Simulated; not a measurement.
# Li vacancy in Li₂ZnCl₄: how the atoms around it move

A Li vacancy in Li₂ZnCl₄, a crystal with space group Fd3̄m: charge state −1, in a supercell of 55 atoms. The atoms were relaxed with PBEsol.

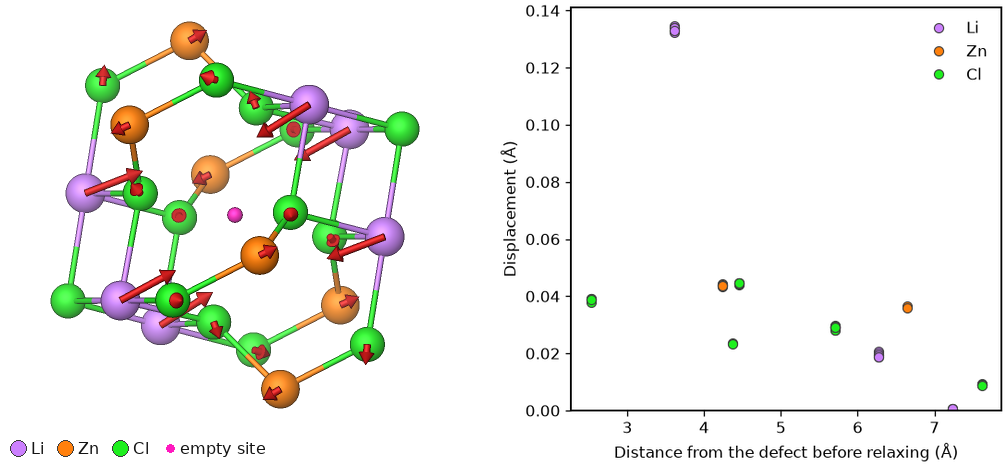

Left: the surroundings of the defect before relaxing, with arrows 11 times as long as the displacements. Right: how far each atom moves.

The nearest neighbours of the empty site are six Cl. Their distance from it grows from 2.52 to 2.56 Å on average. The largest displacement is 0.13 Å; beyond 5.1 Å, half the shortest distance between a defect and its periodic image, no atom moves by more than 0.04 Å.

Measured cost: 21 s on 4 threads of Intel Xeon 6975P-C (Granite Rapids), shared host (relaxation of atoms, PBEsol, Li15Zn8Cl32, 55 atoms, charge -1, k-mesh 1×1×1, cutoff 420 eV).
